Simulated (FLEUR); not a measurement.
## Energy of Sn along an even scaling of the cell

System: Sn (Fd-3m, 2 atoms in the cell).
Method: Kohn-Sham DFT of a periodic cell, Wigner, all-electron, no spin polarisation (FLEUR MaX-R8.1 (patched build s14)).

The 5 runs differ only in the geometry, by an even scaling of the cell at fixed fractional positions. The structure derives from an entry of the Crystallography Open Database.

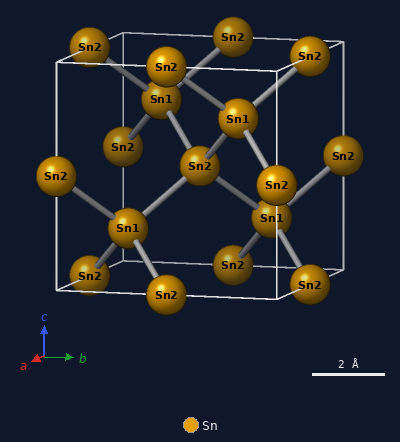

Figure 1. The structure of run 3 (ball-and-stick view of the cell 4 times as large as that of the calculation, set on its symmetry axes, seen slightly off an axis; atoms are numbered from 1 in the order of the input).

## Input of run 3
```
<?xml version="1.0" encoding="UTF-8" standalone="no"?>
<fleurInput fleurInputVersion="0.39">
   <comment>
      Sn                                                                                                  
   </comment>
   <calculationSetup>
      <cutoffs Kmax="3.8" Gmax="11.8" GmaxXC="11.8" numbands="0"/>
      <scfLoop itmax="60" minDistance="0.00001" maxIterBroyd="15" imix="Anderson" alpha="0.05" precondParam="0.0" spinf="2.0"/>
      <coreElectrons ctail="T" frcor="F" kcrel="0" coretail_lmax="0"/>
      <xcFunctional name="wign" relativisticCorrections="F"/>
      <magnetism jspins="1"/>
      <soc l_soc="F" theta="0.0" phi="0.0" spav="F"/>
      <expertModes spex="0" secvar="F"/>
      <geometryOptimization l_f="F" forcealpha="1.0" forcemix="BFGS" epsdisp="0.00001" epsforce="0.00001"/>
      <ldaU l_linMix="F" mixParam="0.05" spinf="1.0"/>
   </calculationSetup>
   <cell>
      <bzIntegration valenceElectrons="44.0" mode="hist" fermiSmearingEnergy="0.00183747">
         <kPointListSelection listName="default-1"/>
         <!-- k-points included here -->
         <xi:include xmlns:xi="http://www.w3.org/2001/XInclude" href="kpts.xml"> </xi:include>
      </bzIntegration>
      <!-- symmetry operations included here -->
      <xi:include xmlns:xi="http://www.w3.org/2001/XInclude" href="sym.xml"> </xi:include>
      <bulkLattice scale="1.0000000000">
         <bravaisMatrix>
            <row-1>    0.0000000000000000     6.1101323589473129     6.1101323589473129</row-1>
            <row-2>    6.1101323589473129     0.0000000000000000     6.1101323589473129</row-2>
            <row-3>    6.1101323589473129     6.1101323589473129     0.0000000000000000</row-3>
         </bravaisMatrix>
      </bulkLattice>
   </cell>
   <atomSpecies>
      <species name="Tin (Sn)" element="Sn" atomicNumber="50">
         <mtSphere radius="2.38" gridPoints="811" logIncrement="0.016"/>
         <atomicCutoffs lmax="10" lnonsphr="8"/>
         <electronConfig flipSpins="F">
            <coreConfig>(1s1/2) (2s1/2) (2p1/2) (2p3/2) (3s1/2) (3p1/2) (3p3/2) (3d3/2) (3d5/2)</coreConfig>
            <valenceConfig>(4s1/2) (4p1/2) (4p3/2) (5s1/2) (4d3/2) (4d5/2) (5p1/2) (5p3/2)</valenceConfig>
            <stateOccupation state="(5p1/2)" spinUp="0.333333" spinDown="0.333333"/>
            <stateOccupation state="(5p3/2)" spinUp="0.666667" spinDown="0.666667"/>
         </electronConfig>
         <energyParameters s="5" p="5" d="4" f="4"/>
         <lo type="SCLO" l="0" n="4" eDeriv="0"/>
         <lo type="SCLO" l="1" n="4" eDeriv="0"/>
         <lo type="SCLO" l="1" n="4" eDeriv="1"/>
         <lo type="SCLO" l="2" n="4" eDeriv="2"/>
         <lo type="SCLO" l="3" n="4" eDeriv="2"/>
      </species>
   </atomSpecies>
   <atomGroups>
      <atomGroup species="Tin (Sn)">
         <relPos label="                   1">-3.000/8.000 -3.000/8.000 -3.000/8.000</relPos>
         <relPos label="                   2">3.000/8.000 3.000/8.000 3.000/8.000</relPos>
         <force calculate="T" relaxXYZ="TTT"/>
      </atomGroup>
   </atomGroups>
   <output dos="F" band="F" slice="F">
      <checks vchk="F" cdinf="F"/>
      <bandDOS minEnergy="-.5*Htr" maxEnergy="0.5*Htr" sigma="0.015" storeEVData="T"/>
      <vacuumDOS vacdos="F" integ="F" star="F" nstars="0" locx1="0.0" locy1="0.0" locx2="0.0" locy2="0.0" nstm="0" tworkf="0.0"/>
      <unfoldingBand unfoldBand="F" supercellX="1" supercellY="1" supercellZ="1"/>
      <plotting iplot="0" polar="F">
         <plot TwoD="T" vec1="  1.0  0.0  0.0" vec2="  0.0  1.0  0.0" vec3="  0.0  0.0  1.0" zero="  0.0  0.0  0.0" file="plot"/>
      </plotting>
      <chargeDensitySlicing numkpt="0" minEigenval="0.0" maxEigenval="0.0" nnne="0" pallst="F"/>
      <specialOutput eonly="F"/>
      <magneticCircularDichroism mcd="F" energyLo="-10.0" energyUp="0.0"/>
   </output>
  <!-- We include the file relax.xml here to enable relaxations (see documentation) -->
  <xi:include xmlns:xi="http://www.w3.org/2001/XInclude" href="relax.xml"> <xi:fallback/> </xi:include>
</fleurInput>
```

Command:
```bash
inpgen -f crystal.txt -profile fastHighL; fleur
```

Run 4 has the same physical settings and fractional positions; its lattice vectors (Å) are:
```
   0.000000    3.275892    3.275892
   3.275892    0.000000    3.275892
   3.275892    3.275892    0.000000
```

## Results, with one run withheld

| run | volume per atom (Å³) | free energy per atom, from the lowest run given (meV) |
| --- | --- | --- |
| 1 | 31.775 | 47.21 |
| 2 | 32.451 | 27.46 |
| 3 | 33.803 | 4.49 |
| 4 | 35.155 | ? |
| 5 | 35.831 | 0.00 |

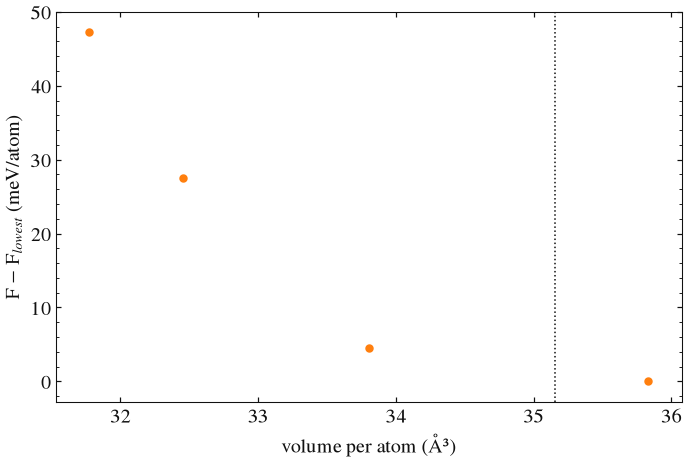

Figure 2. Free energy per atom of the runs given; the dotted line marks run 4.

Fit the runs given and predict run 4.

A quadratic polynomial in V^(−2/3) (the Birch–Murnaghan form), fitted to the 4 runs given, misses them by at most 0.32 meV per atom. With x = V^(−2/3) − 0.09641 Å⁻², it reads F = 9.2856 + 7517.8 x + 1.2309e+06 x² (meV per atom). At run 4 it gives −2.16 meV per atom, and the run itself gives −1.87. The fit has its minimum at 35.058 Å³ per atom, where V d²F/dV² gives 43.6 GPa: the bulk modulus at this level, since symmetry fixes the shape and the positions.

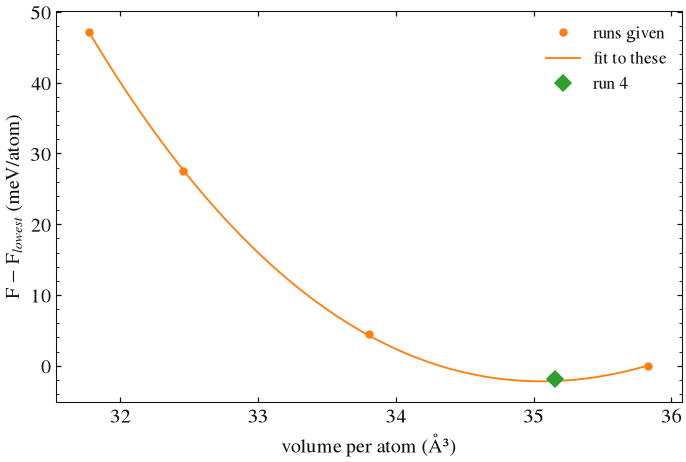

Figure 3. The fit and the withheld run.

## Output (run 4)
```
Welcome to FLEUR        (www.flapw.de)
      MaX-Release 8.1          (www.max-centre.eu)

 ========== k-point set info ==========
 Selected k-point list: default-1
 k-point list type: mesh
 7 x 7 x 7
 Number of k points: 20

 ------------Calculation Setup---------------------------
 Number of OMP-threads    :            1
 Number of basis functions:          529
 Approximate size of matrices (H+S) per k-point:         0.004 GB
 --------------------------------------------------------

 Iteration:     1   Distance:       4.95190896 me/bohr^3

 Iteration:     2   Distance:       4.65276259 me/bohr^3

 Iteration:     3   Distance:       1.39834702 me/bohr^3

 Iteration:     4   Distance:       0.24482340 me/bohr^3

 Iteration:     5   Distance:       0.17420582 me/bohr^3

 Iteration:     6   Distance:       0.02032346 me/bohr^3

 Iteration:     7   Distance:       0.01524038 me/bohr^3

 Iteration:     8   Distance:       0.00576817 me/bohr^3

 Iteration:     9   Distance:       0.00027392 me/bohr^3

 Iteration:    10   Distance:       0.00027973 me/bohr^3

 Iteration:    11   Distance:       0.00001108 me/bohr^3

 Iteration:    12   Distance:       0.00000051 me/bohr^3

 ********************************************************************
 Run finished successfully
 Stop message:
   all done
 ********************************************************************
```

Time and hardware: 5 timed runs behind this (Wigner equation of state; inputs of 2 atoms) needed 18 to 21 s of wall time each (median 20 s), on one thread of Intel Xeon Platinum 8259CL (Skylake/Cascade Lake). The hosts were shared with other jobs.
